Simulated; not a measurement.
# Sensitivity of the G0W0 gap of CrPbO4 (Crocoite)

A base run on CrPbO4 (Crocoite), then changed inputs.

Calculated with an electronic-structure code; G0W0 on LDA, plane waves, PAW.

**1. Starting point**

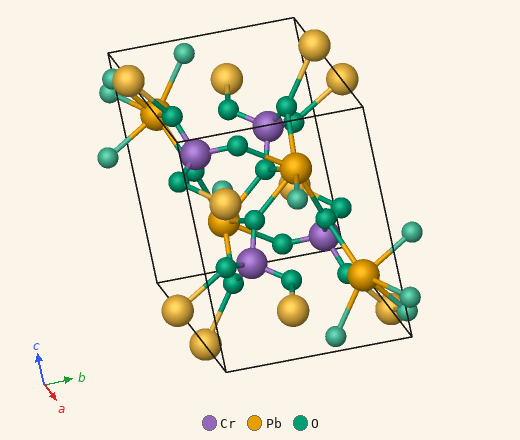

The starting structure, seen slightly off an axis (chromium purple, lead orange, oxygen teal). Some periodic images of atoms are drawn too.

Geometry: measured cell, ions relaxed with LDA. The runs that relaxed it are not among those shown. Spin-orbit coupling is left out unless a step names it. The default PAW set here is soft_2. Its files were made with PBE.

**2. The base run: 2×2×2 mesh, 918 empty bands, screening to 110 eV**

Now the one-shot GW correction: screening in the RPA, then the self-energy of the levels asked for.

Input file input.yaml:

```yaml
crystal:
  lattice:
    - [6.79, 0.0, 0.0]
    - [0.0, 7.43, 0.0]
    - [-5.2586571924, 0.0, 6.9533725059]
  atoms:
    - { symbol: Cr, position: [0.6827455781, 0.1648256637, 0.7987421291] }
    - { symbol: Cr, position: [0.3172544219, 0.6648256637, 0.7012578709] }
    - { symbol: Cr, position: [0.3172544219, 0.8351743363, 0.2012578709] }
    - { symbol: Cr, position: [0.6827455781, 0.3351743363, 0.2987421291] }
    - { symbol: Pb, position: [0.1871410961, 0.1341125341, 0.7842370291] }
    - { symbol: Pb, position: [0.8128589039, 0.6341125341, 0.7157629709] }
    - { symbol: Pb, position: [0.8128589039, 0.8658874659, 0.2157629709] }
    - { symbol: Pb, position: [0.1871410961, 0.3658874659, 0.2842370291] }
    - { symbol: O, position: [0.6494316439, 0.0945511798, 0.9623487129] }
    - { symbol: O, position: [0.3505683561, 0.5945511798, 0.5376512871] }
    - { symbol: O, position: [0.3505683561, 0.9054488202, 0.0376512871] }
    - { symbol: O, position: [0.6494316439, 0.4054488202, 0.4623487129] }
    - { symbol: O, position: [0.8549356126, 0.3467126587, 0.8754310506] }
    - { symbol: O, position: [0.1450643874, 0.8467126587, 0.6245689494] }
    - { symbol: O, position: [0.1450643874, 0.6532873413, 0.1245689494] }
    - { symbol: O, position: [0.8549356126, 0.1532873413, 0.3754310506] }
    - { symbol: O, position: [0.1828208078, 0.5129152685, 0.7454805302] }
    - { symbol: O, position: [0.8171791922, 1.0129152685, 0.7545194698] }
    - { symbol: O, position: [0.8171791922, 0.4870847315, 0.2545194698] }
    - { symbol: O, position: [0.1828208078, -0.0129152685, 0.2454805302] }
    - { symbol: O, position: [0.4038137271, 0.2105375638, 0.6106746281] }
    - { symbol: O, position: [0.5961862729, 0.7105375638, 0.8893253719] }
    - { symbol: O, position: [0.5961862729, 0.7894624362, 0.3893253719] }
    - { symbol: O, position: [0.4038137271, 0.2894624362, 0.1106746281] }
kpoints:
  mp_grid: { grid: [2, 2, 2] }
hamiltonian:
  xc: lda
scf:
  occupations: { method: fixed }
gw:
  n_empty_bands: 918
  ecut_chi: 110.0
  qp_bands: [v4, c4]
  qp_kpoints: band_edges
  screening: { model: contour_deformation }
```

The run is started by

```bash
> dft run input.yaml --threads 24 --pin off --max-ram 82944MiB --backend cuda --events-out ev --progress --plain --runs-dir out --devices 1 --max-vram 78GiB
```

Numbers of over 12 decimals in the logs are rounded to 6 here.

What it wrote:

```text
GPUs: using 1 of 1 available (devices: 1).
Engine: dft, aarch64-unknown-linux-gnu
Pseudopotentials: kind: paw
Pseudopotential: Cr, paw, valence charge 14, recommended cutoff 420 eV (normal), Cr.paw
Pseudopotential: Pb, paw, valence charge 14, recommended cutoff 420 eV (normal), Pb.paw
Pseudopotential: O, paw, valence charge 6, recommended cutoff 420 eV (normal), O.paw
Functional definition: SPW92
  exchange = slater_x
  correlation = pw_c
[...]
Crystal: 24 atoms, lattice volume = 350.796 Å³
Basis set: ecut = 420 eV, 6843 PW (Γ)
Bands: 128, of which v1, the nominal top of the filled ones, is band 104 counted from 1 (103 counted from 0)
Symmetry: 4 space group operations
Space group: P21/c (ITA 14), of the structure as read, at distance tolerance 7.1e-5 Å
k-points: 8
Non-local potential: Cr, projectors of the file, l = 0: 3, l = 1: 2, l = 2: 3, l = 3: 1
Non-local potential: Pb, projectors of the file, l = 0: 2, l = 1: 2, l = 2: 2, l = 3: 2
Non-local potential: O, projectors of the file, l = 0: 2, l = 1: 2, l = 2: 1
PAW form: soft (Blöchl's): semilocal exchange-correlation on the pseudo side does not see the compensation charge
PAW frozen core: Cr, regenerated for the run's functional, and the local potential with it (the file was generated under x = pbe(κ = 0.804, μ = 0.219515), c = pbe(β = 0.066725))
PAW frozen core: Pb, regenerated for the run's functional, and the local potential with it (the file was generated under x = pbe(κ = 0.804, μ = 0.219515), c = pbe(β = 0.066725))
PAW frozen core: O, regenerated for the run's functional, and the local potential with it (the file was generated under x = pbe(κ = 0.804, μ = 0.219515), c = pbe(β = 0.066725))
PAW one-centre angular grid: Cr, 590 points (default); XC on 64 Gauss nodes
PAW one-centre angular grid: Pb, 590 points (default); XC on 64 Gauss nodes
PAW one-centre angular grid: O, 110 points (default); XC on 64 Gauss nodes
Initial density: superposition of atomic densities (neutral atoms: chi_scale 0, normalization atom), corrected by the library's trained network
Initial wavefunctions: pseudopotential atomic-orbital guess
[...]
Functional: x = slater, c = lda
SCF iter   1: F=—  HF=-68584.890297 eV  |F-HF|=—  |Δ(HF+E_count)|=         —  Δρ=1.95e-2  dr2=1.33e0  ethr=1.77e-3  ⟨swp⟩=5.0  Hψ=3590  notcnv=0  defer=167
preconditioner: auto → Resta (q_TF=auto, 2.501 Å⁻¹)  ε∞=5.9  [insulator: Δε(μ)=1.662 eV  Ē_g=11.895 eV  n_scr=90 (ndim 8)  ℏωp=26.3 eV  f_vac=0.081  ε∞_Penn≈5.9]
SCF iter   2: F=—  HF=-68584.942695 eV  |F-HF|=—  |Δ(HF+E_count)|=   5.24e-2  Δρ=2.66e-2  dr2=2.58e0  ethr=6.39e-4  ⟨swp⟩=2.0  Hψ=1601  notcnv=0  defer=131
SCF iter   3: F=—  HF=-68584.675790 eV  |F-HF|=—  |Δ(HF+E_count)|=   2.67e-1  Δρ=5.04e-3  dr2=7.38e-2  ethr=6.39e-4  ⟨swp⟩=2.0  Hψ=1355  notcnv=0  defer=130
SCF iter   4: F=—  HF=-68584.659543 eV  |F-HF|=—  |Δ(HF+E_count)|=   1.62e-2  Δρ=1.39e-3  dr2=4.76e-3  ethr=3.55e-5  ⟨swp⟩=2.0  Hψ=1299  notcnv=0  defer=172
SCF iter   5: F=—  HF=-68584.659103 eV  |F-HF|=—  |Δ(HF+E_count)|=   4.39e-4  Δρ=9.99e-4  dr2=3.52e-3  ethr=2.29e-6  ⟨swp⟩=2.0  Hψ=1579  notcnv=0  defer=176
SCF iter   6: F=—  HF=-68584.658605 eV  |F-HF|=—  |Δ(HF+E_count)|=   4.98e-4  Δρ=2.24e-4  dr2=1.62e-4  ethr=1.69e-6  ⟨swp⟩=2.0  Hψ=1275  notcnv=0  defer=159
[...]
SCF iter  10: F=—  HF=-68584.658620 eV  |F-HF|=—  |Δ(HF+E_count)|=   3.55e-7  Δρ=1.15e-5  dr2=6.18e-7  ethr=1.38e-9  ⟨swp⟩=2.0  Hψ=1312  notcnv=0  defer=128
SCF iter  11: F=—  HF=-68584.658620 eV  |F-HF|=—  |Δ(HF+E_count)|=   1.04e-7  Δρ=1.46e-5  dr2=7.58e-7  ethr=2.97e-10  ⟨swp⟩=2.0  Hψ=1528  notcnv=0  defer=128
SCF iter  12: F=-68584.658620 eV  HF=-68584.658620 eV  |F-HF|=1.14e-8  |Δ(HF+E_count)|=   9.85e-8  Δρ=2.81e-6  dr2=3.42e-8  ethr=4.81e-11  ⟨swp⟩=7.8  Hψ=4155  notcnv=0
SCF 1 converged in 12 iterations: F = -68584.658620 eV  dr2 = 3.42e-8
[...]
NSCF: frozen V_eff on 8 k-points
[...]
SCF converged after 12 iterations
[...]
1   101      4.8091   -25.0281     4.1835   -20.6506  0.7000     4.6141     4.6151  root
     1   102      4.8091   -25.0281     4.1835   -20.6506  0.7000     4.6141     4.6151  root
     1   103      4.9616   -25.0849     4.1127   -20.7834  0.7019     4.7719     4.7728  root
     1   104      4.9616   -25.0849     4.1127   -20.7834  0.7019     4.7719     4.7728  root
     1   105      7.9401   -18.7589    -5.2850   -25.6465  0.7001     9.6541     9.5427  root ?
     1   106      7.9401   -18.7589    -5.2850   -25.6465  0.7001     9.6541     9.5427  root ?
     1   107      8.1604   -19.0858    -5.2458   -25.9190  0.6942     9.8658     9.7479  root ?
     1   108      8.1604   -19.0858    -5.2458   -25.9190  0.6942     9.8658     9.7479  root ?
     2   101      4.9017   -25.3964     4.4466   -20.7307  0.6967     4.6814     4.6826  root
     2   102      4.9017   -25.3964     4.4466   -20.7307  0.6967     4.6814     4.6826  root
     2   103      5.1113   -24.1985     3.0995   -21.0054  0.7214     5.0176     5.0178  root
     2   104      5.1113   -24.1985     3.0995   -21.0054  0.7214     5.0176     5.0178  root
     2   105      7.9501   -18.7470    -5.1239   -25.4501  0.7014     9.6348     9.5292  root ?
     2   106      7.9501   -18.7470    -5.1239   -25.4501  0.7014     9.6348     9.5292  root ?
     2   107      8.0233   -18.8308    -5.2327   -25.6557  0.7004     9.7259     9.6155  root ?
     2   108      8.0233   -18.8308    -5.2327   -25.6557  0.7004     9.7259     9.6155  root ?
[...]
7   101      4.8554   -24.9917     4.0384   -20.7614  0.7039     4.6626     4.6635  root
     7   102      4.8554   -24.9917     4.0384   -20.7614  0.7039     4.6626     4.6635  root
     7   103      5.4068   -23.8447     2.9307   -20.8023  0.7295     5.2948     5.2951  root
     7   104      5.4068   -23.8447     2.9307   -20.8023  0.7295     5.2948     5.2951  root
     7   105      7.7146   -18.3605    -5.2939   -25.2418  0.7076     9.4050     9.3021  root ?
     7   106      7.7146   -18.3605    -5.2939   -25.2418  0.7076     9.4050     9.3021  root ?
     7   107      7.7648   -18.3111    -5.2203   -25.1081  0.7077     9.4425     9.3415  root ?
     7   108      7.7648   -18.3111    -5.2203   -25.1081  0.7077     9.4425     9.3415  root ?
```

Elapsed: 16 s, on 1 × NVIDIA GB200 (shared by 2 runs) with 24 threads of Arm Neoverse V2, shared host; peak memory 3.5 GiB; 50 s of CPU time.

The column dr2 measures how far the density is from self-consistency, as an energy; F and HF (Harris–Foulkes) agree once it is small.

This step gave:

- bands summed: 1022
- RPA ε∞ on this mesh (eigenvalues): 4.630, 4.956, 6.658
- plane waves in the screening matrix: 921
- q-points in the mesh: 8
- G0W0 gap on the mesh: 3.471 eV
- k of the valence top: -0.5, 0, -0.5
- k of the conduction bottom: -0.5, 0, 0
- starting gap on the mesh: 1.794 eV
- Z at the valence top: 0.7324
- Z at the conduction bottom: 0.7186
- least direct G0W0 gap on the computed points: 3.550 eV

The gap on the mesh goes from 1.79 eV to 3.47 eV, a correction of +1.68 eV. Between the two edge states, bare exchange in place of the xc potential would open the gap by 9.71 eV, and correlation takes back 8.03 eV.

**3. Variant: low screening cutoff**

input.yaml, as its differences from that of step 2:

```diff
@@ -37,4 +37,4 @@
 gw:
-  n_empty_bands: 918
-  ecut_chi: 110.0
+  n_empty_bands: 1047
+  ecut_chi: 40
   qp_bands: [v4, c4]
```

What it wrote:

```text
GPUs: using 1 of 1 available (devices: 1).
[...]
Crystal: 24 atoms, lattice volume = 350.796 Å³
Basis set: ecut = 420 eV, 6843 PW (Γ)
Bands: 128, of which v1, the nominal top of the filled ones, is band 104 counted from 1 (103 counted from 0)
[... 1 set-up line as in the run before ...]
[...]
k-points: 8
[...]
SCF iter   1: F=—  HF=-68584.890297 eV  |F-HF|=—  |Δ(HF+E_count)|=         —  Δρ=1.95e-2  dr2=1.33e0  ethr=1.77e-3  ⟨swp⟩=5.0  Hψ=3590  notcnv=0  defer=167
[...]
SCF iter   6: F=—  HF=-68584.658605 eV  |F-HF|=—  |Δ(HF+E_count)|=   4.98e-4  Δρ=2.24e-4  dr2=1.62e-4  ethr=1.69e-6  ⟨swp⟩=2.0  Hψ=1275  notcnv=0  defer=159
[...]
SCF iter  10: F=—  HF=-68584.658620 eV  |F-HF|=—  |Δ(HF+E_count)|=   3.55e-7  Δρ=1.15e-5  dr2=6.18e-7  ethr=1.38e-9  ⟨swp⟩=2.0  Hψ=1312  notcnv=0  defer=128
[...]
SCF iter  12: F=-68584.658620 eV  HF=-68584.658620 eV  |F-HF|=1.14e-8  |Δ(HF+E_count)|=   9.85e-8  Δρ=2.81e-6  dr2=3.42e-8  ethr=4.81e-11  ⟨swp⟩=7.8  Hψ=4155  notcnv=0
SCF 1 converged in 12 iterations: F = -68584.658620 eV  dr2 = 3.42e-8
[...]
NSCF: frozen V_eff on 8 k-points
[...]
SCF converged after 12 iterations
[...]
1   101      4.8091   -25.0281     4.2343   -20.6506  0.7145     4.6654     4.6659  root
     1   102      4.8091   -25.0281     4.2343   -20.6506  0.7145     4.6654     4.6659  root
     1   103      4.9616   -25.0849     4.1623   -20.7834  0.7167     4.8220     4.8225  root
     1   104      4.9616   -25.0849     4.1623   -20.7834  0.7167     4.8220     4.8225  root
     1   105      7.9401   -18.7589    -4.9294   -25.6465  0.7165    10.0273     9.8983  root ?
     1   106      7.9401   -18.7589    -4.9294   -25.6465  0.7165    10.0273     9.8983  root ?
     1   107      8.1604   -19.0858    -4.9017   -25.9190  0.7112    10.2315    10.0919  root ?
     1   108      8.1604   -19.0858    -4.9017   -25.9190  0.7112    10.2315    10.0919  root ?
     2   101      4.9017   -25.3964     4.4775   -20.7307  0.7116     4.7125     4.7135  root
     2   102      4.9017   -25.3964     4.4775   -20.7307  0.7116     4.7125     4.7135  root
     2   103      5.1113   -24.1985     3.2173   -21.0054  0.7353     5.1356     5.1356  root
     2   104      5.1113   -24.1985     3.2173   -21.0054  0.7353     5.1356     5.1356  root
     2   105      7.9501   -18.7470    -4.7833   -25.4501  0.7179     9.9980     9.8699  root ?
     2   106      7.9501   -18.7470    -4.7833   -25.4501  0.7179     9.9980     9.8699  root ?
     2   107      8.0233   -18.8308    -4.8864   -25.6557  0.7169    10.0895     9.9618  root ?
     2   108      8.0233   -18.8308    -4.8864   -25.6557  0.7169    10.0895     9.9618  root ?
[...]
7   101      4.8554   -24.9917     4.0925   -20.7614  0.7184     4.7172     4.7176  root
     7   102      4.8554   -24.9917     4.0925   -20.7614  0.7184     4.7172     4.7176  root
     7   103      5.4068   -23.8447     3.0504   -20.8023  0.7433     5.4148     5.4148  root
     7   104      5.4068   -23.8447     3.0504   -20.8023  0.7433     5.4148     5.4148  root
     7   105      7.7146   -18.3605    -4.9105   -25.2418  0.7238     9.8035     9.6855  root ?
     7   106      7.7146   -18.3605    -4.9105   -25.2418  0.7238     9.8035     9.6855  root ?
     7   107      7.7648   -18.3111    -4.8485   -25.1081  0.7238     9.8324     9.7133  root ?
     7   108      7.7648   -18.3111    -4.8485   -25.1081  0.7238     9.8324     9.7133  root ?
```

It took 15 s on 1 × NVIDIA GB200 (shared by 2 runs) with 24 threads; peak memory 3.2 GiB.

Against the base:

```
              setting   base  variant
          empty bands    918     1047
screening cutoff (eV)  110.0       40
```

```
                                    quantity  variant   base
                    starting gap on the mesh    1.794  1.794
                        G0W0 gap on the mesh    3.733  3.471
least direct G0W0 gap on the computed points    3.815  3.550
                        Z at the valence top    0.746  0.732
                  Z at the conduction bottom    0.734  0.719
```

**4. Summary of results**

| Quantity | Value |
| --- | --- |
| base | 3.47 eV, 16 s |
| low screening cutoff | 3.73 eV, 15 s |

**Reading.** Low screening cutoff: the gap moves by +0.26 eV; such settings are too crude to quote. The variant differs from the base in empty bands and screening cutoff together, so the change can't be laid to one of them. All runs here use a coarse mesh and modest cutoffs; they test settings and are not final values. The 2×2×2 mesh is coarse for this cell (its supercell is 14 Å along the shortest edge). The RPA ε∞ on it, from the LDA start, is 4.63, 4.96 and 6.66; such meshes misread the long-range screening, most where the gap is narrow. The runs have no spin polarisation. For a closed low-spin shell that is the natural state; where a d or f shell is open it is a constraint, and the gap is then not the crystal's own. With d states at the gap, one-shot GW leans hard on its start. The many-body steps are scalar-relativistic: spin-orbit coupling is not in them.

[Paths, hosts, dates, memory and timing lines, banners, echoed tables and standing remarks are left out of the program output.]

[Logs are printed without paths, hosts, clocks, repeated set-up lines and the standing remarks that a program may print on its own settings, such as how far it seeks lower states.]

[Runs of the session that timed out or met a known fault of the program may be left out.]

[Cells called generated may have been cut or substituted from an entry of the Crystallography Open Database or the Materials Project.]

[Hosts, paths, dates, database ids (printed as entryN), source tags and the programs' standing remarks are cut or masked in the printed files.]
